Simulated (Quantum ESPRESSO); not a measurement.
## HfS2 (P-3m1): potentials for phonons

Wanted: the same phonon run on HfS2 (P-3m1) at several levels.

Calculated with Quantum ESPRESSO 7.5; DFT LDA, scalar-relativistic, plane waves, PseudoDojo norm-conserving pseudopotentials.

Experimental background.

For HfS2, 1T layered (bulk crystal), “Stress-Tuned Optical Transitions in Layered 1T-MX2 (M=Hf, Zr, Sn; X=S, Se) Crystals” (2022, pmc:9565717) quotes earlier work: lattice constant a (a, quoted experimental value) 3.63 Å [Literature value; measurement temperature not stated.]; lattice constant c (c, quoted experimental value) 5.86 Å [Literature value; measurement temperature not stated.].

“Stress-Tuned Optical Transitions in Layered 1T-MX2 (M= Hf, Zr, Sn; X= S, Se) Crystals” (2022, arxiv:2210.12074) quotes from earlier work for HfS2, 1T octahedral layered (bulk crystal): band gap (fundamental indirect gap, quoted from earlier experiment) 1.96 eV [Literature value; other experiments cited in the same table give 1.80 and 1.87 eV.].

“The effect of temperature and excitation energy on Raman scattering in bulk HfS2” (2022, arxiv:2212.05924) reports for HfS2, 1T, by Raman scattering, 1.96 eV excitation (CVT-grown single crystal with iodine transport agent, 300 K): Raman mode (Eg (in-plane) at Gamma) 260.8 cm⁻¹; Raman mode (A1g (out-of-plane) at Gamma) 337.4 cm⁻¹.

**1. Starting point**

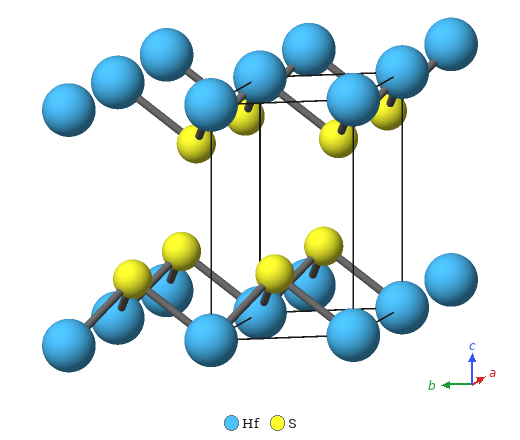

Start, viewed from a free direction; hafnium blue, sulfur yellow. 2×2×1 cells are drawn. Bonds to atoms that aren't drawn are left out. Some periodic images of atoms are drawn too.

**2. A first look**

Before anything dear is run, a loose run with smearing shows whether this is a metal and how far the cell is from rest.

probe.in

```
 &control
    calculation='scf',
    prefix='x',
    outdir='./tmp',
    pseudo_dir='./pseudo',
    tprnfor=.true.,
    tstress=.true.,
    verbosity='high',
 /
 &system
    ibrav=4,
    celldm(1)=6.87796849,
    celldm(3)=1.66376956,
    nat=3,
    ntyp=2,
    ecutwfc=58.0,
    occupations='smearing',
    smearing='gaussian',
    degauss=0.01,
 /
 &electrons
    conv_thr=1.0d-07,
    mixing_beta=0.7,
    electron_maxstep=100,
 /
ATOMIC_SPECIES
 Hf    178.4900  Hf.upf
 S      32.0600  S.upf
ATOMIC_POSITIONS crystal
 Hf     0.000000000   0.000000000   0.000000000
 S      0.666666670   0.333333330   0.763952050
 S      0.333333330   0.666666670   0.236047950
K_POINTS automatic
 6 6 4 0 0 0
```

On the command line:

```
> OMP_NUM_THREADS=1 mpirun -n 4 pw.x -nk 4 -in probe.in > probe.out
```

What it wrote:

```text
[banners, grids, parts of the stress and lines that vanish by symmetry left out]
Program PWSCF v.7.5
     bravais-lattice index     =            4
     lattice parameter (alat)  =       6.8780  a.u.
[...]
kinetic-energy cutoff     =      58.0000  Ry
     charge density cutoff     =     232.0000  Ry
     scf convergence threshold =      1.0E-07
[...]
Exchange-correlation= SLA  PW   NOGX NOGC
                           (   1   4   0   0   0   0   0)
[...]
12 Sym. Ops., with inversion, found
[...]
(     0          1          0      )
                  (     0          0          1      )
[...]
(  0.0000000  1.0000000  0.0000000 )
                  (  0.0000000  0.0000000  1.0000000 )
[...]
(    -1         -1          0      )
                  (     0          0         -1      )
[...]
(    -1          0          0      )
                  (     0          0          1      )
[...]
( -0.8660254 -0.5000000  0.0000000 )
                  (  0.0000000  0.0000000  1.0000000 )
[...]
number of k points=    24  Gaussian smearing, width (Ry)=  0.0100
[...]
End of self-consistent calculation
[...]
the Fermi energy is     6.9930 ev
!    total energy              =    -157.47631877 Ry
[...]
convergence has been achieved in   8 iterations
[...]
atom    1 type  1   force =     0.00000000    0.00000000    0.00000000
     atom    2 type  2   force =    -0.00000000   -0.00000000    0.01198707
     atom    3 type  2   force =     0.00000000    0.00000000   -0.01198707
[...]
Total force =     0.016952     Total SCF correction =     0.000301
[...]
total   stress  (Ry/bohr**3)                   (kbar)     P=      -45.36
[...]
XML data file, charge density, pseudopotentials, collected wavefunctions

   JOB DONE.
```

The job ended after 5.2 s (4 MPI ranks of Arm Neoverse V2, shared host).

Numbers from this step:

| Quantity | Value |
| --- | --- |
| volume per atom | 23.16 Å³ |
| pressure | -4.536 GPa |
| gap on the k-mesh | 1.072 eV |

A gap of 1.1 eV opens on this mesh, so the crystal is taken as an insulator; the start stands at -4.5 GPa.

**3. Relaxation**

The relaxation runs at a cutoff a fifth above that of the response, since stress converges more slowly with the basis than frequencies do. Forces and stress are brought to rest with tight thresholds.

relax.in

```
 &control
    calculation='vc-relax',
    prefix='x',
    outdir='./tmp',
    pseudo_dir='./pseudo',
    tprnfor=.true.,
    tstress=.true.,
    forc_conv_thr=2.0d-05,
    etot_conv_thr=1.0d-07,
    nstep=40,
 /
 &system
    ibrav=4,
    celldm(1)=6.87796849,
    celldm(3)=1.66376956,
    nat=3,
    ntyp=2,
    ecutwfc=70,
    occupations='fixed',
    nbnd=14,
 /
 &electrons
    conv_thr=1.0d-11,
    mixing_beta=0.7,
    electron_maxstep=100,
 /
 &ions
 /
 &cell
    press_conv_thr=0.2,
 /
ATOMIC_SPECIES
 Hf    178.4900  Hf.upf
 S      32.0600  S.upf
ATOMIC_POSITIONS crystal
 Hf     0.000000000   0.000000000   0.000000000
 S      0.666666670   0.333333330   0.763952050
 S      0.333333330   0.666666670   0.236047950
K_POINTS automatic
 9 9 6 0 0 0
```

On the command line:

```
> OMP_NUM_THREADS=1 mpirun -n 4 pw.x -nk 4 -in relax.in > relax.out
```

What it wrote:

```text
[banners, grids, parts of the stress and lines that vanish by symmetry left out]
[banner, memory and clock lines left out]
Program PWSCF v.7.5

[...]
kinetic-energy cutoff     =      70.0000  Ry
     charge density cutoff     =     280.0000  Ry
     scf convergence threshold =      1.0E-11
[...]
energy convergence thresh.=      1.0E-07
     force convergence thresh. =      2.0E-05
     press convergence thresh. =      2.0E-01
     Exchange-correlation= SLA  PW   NOGX NOGC
                           (   1   4   0   0   0   0   0)
[...]
12 Sym. Ops., with inversion, found
[...]
number of k points=    62
[...]
End of self-consistent calculation
[...]
highest occupied, lowest unoccupied level (ev):     6.4794    7.5530
!    total energy              =    -157.47718056 Ry
[...]
convergence has been achieved in  14 iterations
[...]
atom    1 type  1   force =     0.00000000    0.00000000    0.00000000
     atom    2 type  2   force =    -0.00000000   -0.00000000    0.01172323
     atom    3 type  2   force =     0.00000000    0.00000000   -0.01172323
     Total force =     0.016579     Total SCF correction =     0.000002
[...]
total   stress  (Ry/bohr**3)                   (kbar)     P=      -46.07
[...]
number of bfgs steps    =   0
[...]
CELL_PARAMETERS (alat=  6.87796849)
[...]
ATOMIC_POSITIONS (crystal)
Hf               0.0000000000        0.0000000000        0.0000000000
S                0.6666666700        0.3333333300        0.7649765072
S                0.3333333300        0.6666666700        0.2350234928
[...]
New effective cutoffs (rho, wfc):  284.66   71.25
[...]
End of self-consistent calculation
[...]
highest occupied, lowest unoccupied level (ev):     6.7592    7.8209
!    total energy              =    -157.47991745 Ry
[...]
convergence has been achieved in  12 iterations
[...]
atom    1 type  1   force =     0.00000000    0.00000000    0.00000000
     atom    2 type  2   force =    -0.00000000   -0.00000000   -0.00171726
     atom    3 type  2   force =     0.00000000    0.00000000    0.00171726
     Total force =     0.002429     Total SCF correction =     0.000007
[...]
total   stress  (Ry/bohr**3)                   (kbar)     P=      -20.84
[...]
number of bfgs steps    =   1
[...]
CELL_PARAMETERS (alat=  6.87796849)
[...]
ATOMIC_POSITIONS (crystal)
Hf               0.0000000000        0.0000000000        0.0000000000
[...]
New effective cutoffs (rho, wfc):  289.33   72.42
[...]
End of self-consistent calculation
[...]
highest occupied, lowest unoccupied level (ev):     7.0250    8.0335
!    total energy              =    -157.48073256 Ry
[...]
convergence has been achieved in  12 iterations
[...]
atom    1 type  1   force =    -0.00000000   -0.00000000   -0.00000000
     atom    2 type  2   force =     0.00000000    0.00000000   -0.01055148
     atom    3 type  2   force =     0.00000000    0.00000000    0.01055148
     Total force =     0.014922     Total SCF correction =     0.000002
[...]
total   stress  (Ry/bohr**3)                   (kbar)     P=       -0.97
[...]
number of bfgs steps    =   2
[...]
CELL_PARAMETERS (alat=  6.87796849)
[...]
ATOMIC_POSITIONS (crystal)
[...]
number of bfgs steps    =  10
[...]
highest occupied, lowest unoccupied level (ev):     8.3904    8.9933
!    total energy              =    -157.48292717 Ry
[...]
convergence has been achieved in  10 iterations
[...]
Total force =     0.004420     Total SCF correction =     0.000001
[...]
total   stress  (Ry/bohr**3)                   (kbar)     P=       -0.94
[...]
number of bfgs steps    =  11
[...]
highest occupied, lowest unoccupied level (ev):     8.3180    8.9522
!    total energy              =    -157.48298009 Ry
[...]
convergence has been achieved in   8 iterations
[...]
Total force =     0.002044     Total SCF correction =     0.000004
[...]
total   stress  (Ry/bohr**3)                   (kbar)     P=       -1.08
[...]
number of bfgs steps    =  12
[...]
New effective cutoffs (rho, wfc):  317.14   79.58
[...]
highest occupied, lowest unoccupied level (ev):     8.2773    8.9311
!    total energy              =    -157.48298956 Ry
[...]
convergence has been achieved in  10 iterations
[...]
atom    2 type  2   force =    -0.00000000   -0.00000000    0.00012045
     atom    3 type  2   force =     0.00000000    0.00000000   -0.00012045
     Total force =     0.000170     Total SCF correction =     0.000004
[...]
total   stress  (Ry/bohr**3)                   (kbar)     P=       -0.24
[...]
number of bfgs steps    =  13
[...]
CELL_PARAMETERS (alat=  6.87796849)
[...]
ATOMIC_POSITIONS (crystal)
[...]
New effective cutoffs (rho, wfc):  317.11   79.58
[...]
End of self-consistent calculation
[...]
highest occupied, lowest unoccupied level (ev):     8.2776    8.9318
!    total energy              =    -157.48298964 Ry
[...]
convergence has been achieved in   8 iterations
[...]
atom    1 type  1   force =     0.00000000    0.00000000    0.00000000
     atom    2 type  2   force =    -0.00000000   -0.00000000    0.00001040
     atom    3 type  2   force =     0.00000000    0.00000000   -0.00001040
     Total force =     0.000015     Total SCF correction =     0.000001
[...]
total   stress  (Ry/bohr**3)                   (kbar)     P=       -0.04
[...]
bfgs converged in  15 scf cycles and  14 bfgs steps
[...]
End of BFGS Geometry Optimization
     Final enthalpy           =    -157.4829896443 Ry
     File ./tmp/x.bfgs deleted, as requested
[...]
CELL_PARAMETERS (alat=  6.87796849)
[...]
ATOMIC_POSITIONS (crystal)
[...]
S                0.6666666700        0.3333333300        0.7459756899
S                0.3333333300        0.6666666700        0.2540243101
[...]
Final scf calculation at the relaxed structure.
[...]
kinetic-energy cutoff     =      70.0000  Ry
     charge density cutoff     =     280.0000  Ry
     scf convergence threshold =      6.0E-13
[...]
press convergence thresh. =      2.0E-01
     Exchange-correlation= SLA  PW   NOGX NOGC
                           (   1   4   0   0   0   0   0)
[...]
12 Sym. Ops., with inversion, found
[...]
number of k points=    62
[...]
c_bands:  1 eigenvalues not converged
     c_bands:  1 eigenvalues not converged
[...]
End of self-consistent calculation
[...]
highest occupied, lowest unoccupied level (ev):     8.2776    8.9318
!    total energy              =    -157.48297841 Ry
[...]
convergence has been achieved in  18 iterations
[...]
atom    1 type  1   force =     0.00000000   -0.00000000   -0.00000000
     atom    2 type  2   force =    -0.00000000   -0.00000000    0.00001000
     atom    3 type  2   force =     0.00000000    0.00000000   -0.00001000
     Total force =     0.000014     Total SCF correction =     0.000001
[...]
total   stress  (Ry/bohr**3)                   (kbar)     P=       -0.06
[...]
XML data file, charge density, pseudopotentials, collected wavefunctions
```

Wall time 4.4 min (4 MPI ranks); 17 min of CPU time.

Relaxation path:

```csv
step,energy less that of the first step (eV),largest force (eV/Å),volume (Å³)
1,0.0000,0.3014,69.47
2,-0.0372,0.0442,67.85
3,-0.0483,0.2713,66.51
4,-0.0518,0.2588,66.14
5,-0.0557,0.2027,65.80
6,-0.0594,0.1118,65.35
7,-0.0617,0.0175,64.82
8,-0.0637,0.0281,64.41
9,-0.0669,0.0672,63.82
10,-0.0714,0.0961,63.04
11,-0.0762,0.1090,62.00
12,-0.0782,0.0804,61.54
13,-0.0789,0.0372,61.80
14,-0.0790,0.0031,61.92
15,-0.0790,0.0003,61.92
16,-0.0789,0.0003,61.92
```

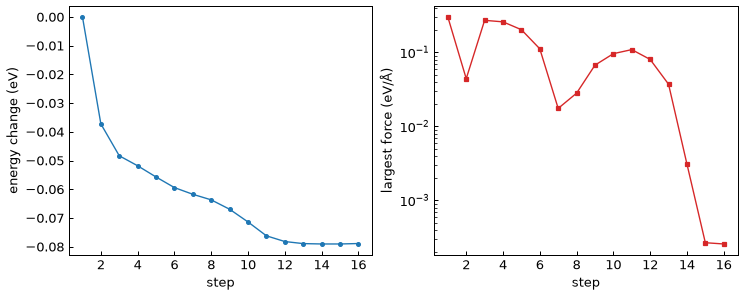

Energy and largest force along the relaxation.

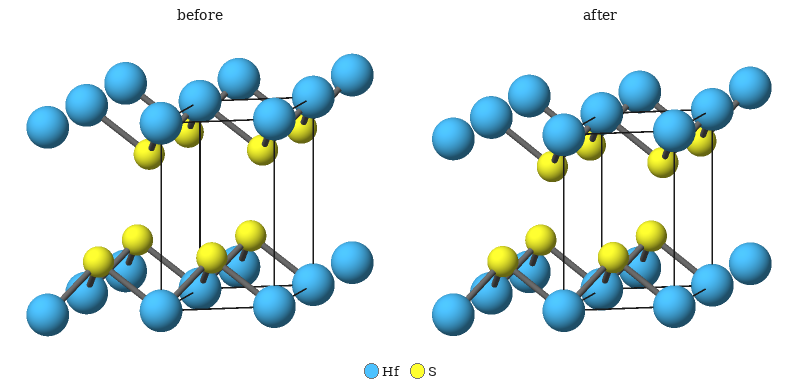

The structure before and after the relaxation, drawn at the same scale. Bonds to atoms that aren't drawn are left out.

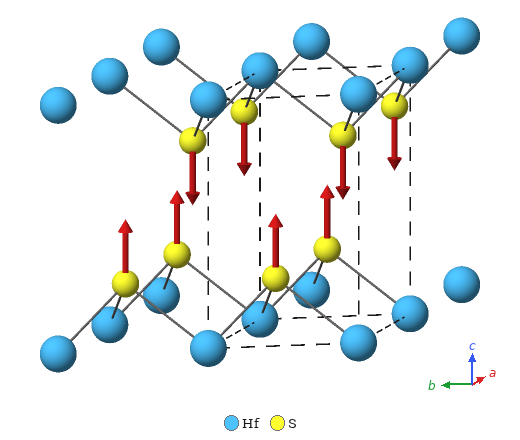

Displacements in the relaxation, exaggerated, measured against the changing cell; the longest in the cell stands for 0.10 Å. Bonds to atoms that aren't drawn are left out. 2×2×1 cells are drawn. Some periodic images of atoms are drawn too.

```csv
"conventional cell, symmetrised",before,after,change
a (Å),3.640,3.549,-2.5 %
b (Å),3.640,3.549,-2.5 %
c (Å),6.056,5.675,-6.3 %
volume (Å³/atom),23.16,20.64,-10.9 %
```

The atoms that moved most (Å, as changes of fractional coordinates times the final cell):

```csv
atom,dx,dy,dz,length
S2,0.000,0.000,-0.102,0.102
S3,0.000,0.000,0.102,0.102
```

Final coordinates:

```xyz
3
Lattice="3.5494 0.0000 0.0000 -1.7747 3.0739 0.0000 0.0000 0.0000 5.6751" Properties=species:S:1:pos:R:3 pbc="T T T"
Hf    0.0000    0.0000    0.0000
S     1.7747    1.0246    4.2335
S     0.0000    2.0493    1.4416
```

The last row of the table of steps is pw.x's closing run on a basis chosen anew for the final cell, so its energy can jump.

This step gave:

```yaml
volume_per_atom: 20.64 Å³
pressure: -0.005333 GPa
gap_on_the_k_mesh: 0.6542 eV
```

The volume changes by -10.9 % from the cell with which this run began.

**4. Self-consistent run for the response**

Perturbation theory inherits every error of the wavefunctions, so the threshold is set near the limit of the arithmetic. With a gap, occupations are fixed, which also allows the response to an electric field.

scf.in

```
 &control
    calculation='scf',
    prefix='x',
    outdir='./tmp',
    pseudo_dir='./pseudo',
    tprnfor=.true.,
    tstress=.true.,
 /
 &system
    ibrav=4,
    celldm(1)=6.7074101,
    celldm(3)=1.59889783,
    nat=3,
    ntyp=2,
    ecutwfc=58.0,
    occupations='fixed',
    nbnd=14,
 /
 &electrons
    conv_thr=1.0d-12,
    mixing_beta=0.7,
    electron_maxstep=100,
 /
ATOMIC_SPECIES
 Hf    178.4900  Hf.upf
 S      32.0600  S.upf
ATOMIC_POSITIONS crystal
 Hf     0.000000000   0.000000000   0.000000000
 S      0.666666667   0.333333333   0.745975690
 S      0.333333333   0.666666667   0.254024310
K_POINTS automatic
 9 9 6 0 0 0
```

On the command line:

```
> OMP_NUM_THREADS=1 mpirun -n 4 pw.x -nk 4 -in scf.in > scf.out
```

What it wrote:

```text
[banners, grids, parts of the stress and lines that vanish by symmetry left out]
[banner, memory and clock lines left out]
Program PWSCF v.7.5

[...]
kinetic-energy cutoff     =      58.0000  Ry
     charge density cutoff     =     232.0000  Ry
     scf convergence threshold =      1.0E-12
[...]
Exchange-correlation= SLA  PW   NOGX NOGC
                           (   1   4   0   0   0   0   0)
[...]
12 Sym. Ops., with inversion, found
[...]
number of k points=    62
[...]
End of self-consistent calculation
[...]
highest occupied, lowest unoccupied level (ev):     8.2777    8.9318
!    total energy              =    -157.48293537 Ry
[...]
convergence has been achieved in  16 iterations
[...]
atom    1 type  1   force =     0.00000000   -0.00000000    0.00000000
     atom    2 type  2   force =     0.00000000    0.00000000    0.00000617
     atom    3 type  2   force =    -0.00000000    0.00000000   -0.00000617
     Total force =     0.000009     Total SCF correction =     0.000002
[...]
total   stress  (Ry/bohr**3)                   (kbar)     P=       -0.08
[...]
XML data file, charge density, pseudopotentials, collected wavefunctions
```

The job ended after 19 s (4 MPI ranks; 77 s of CPU time).

Read from the output:

| Quantity | Value |
| --- | --- |
| pressure | -0.007667 GPa |
| gap on the k-mesh | 0.6541 eV |

The cell stands at -0.0077 GPa, close enough for phonons.

[end of part 1 of 3]

[Host names and launcher messages were left out of these logs when they were recorded.]

[Logs are printed without paths, hosts, clocks, repeated set-up lines and the standing remarks that a program may print on its own settings, such as how far it seeks lower states.]

[Hosts, paths, dates, database ids (printed as entryN), source tags and the programs' standing remarks are cut or masked in the printed files.]
